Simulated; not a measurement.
# The two refractive indices of PbI₂

PbI₂, trigonal, space group P3̄m1 (No. 164), a = 4.555 Å and c = 6.977 Å. The run used PBE, for independent particles, on a mesh of 6 × 6 × 3 k-points.

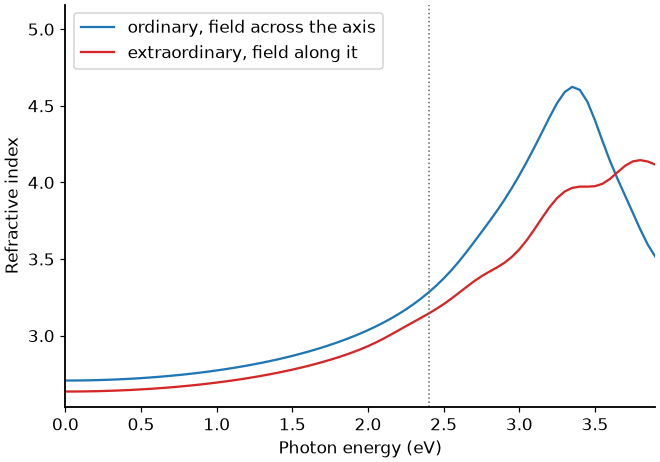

| photon energy (eV) | ordinary | extraordinary | difference |
| --- | --- | --- | --- |
| 0 | 2.707 | 2.635 | −0.072 |
| 1 | 2.773 | 2.694 | −0.079 |
| 2 | 3.036 | 2.932 | −0.104 |

In this calculation the crystal is optically negative below the gap: light polarised along the optic axis sees the lower index, and the difference far below the gap is −0.072. At 2.3 eV, just below the smallest vertical gap on the mesh of 2.40 eV, it is −0.116. The dotted line marks that gap. The run leaves out local fields, which act differently on the two directions, so the difference may come out otherwise with them.

Small bumps, above all near the onset, can be left over from the k-mesh. Excitons, which would raise the index near the gap, are left out. PBE as a rule gives too small a gap, while the missing spin–orbit coupling, sizeable for Pb and I, as a rule widens it.

Measured cost: 48 s on 4 threads of Arm Neoverse V1, shared host (SCF and optical response, PBE, PbI2, 3 atoms, k-mesh 6×6×4, cutoff 420 eV, dense mesh 6×6×3).
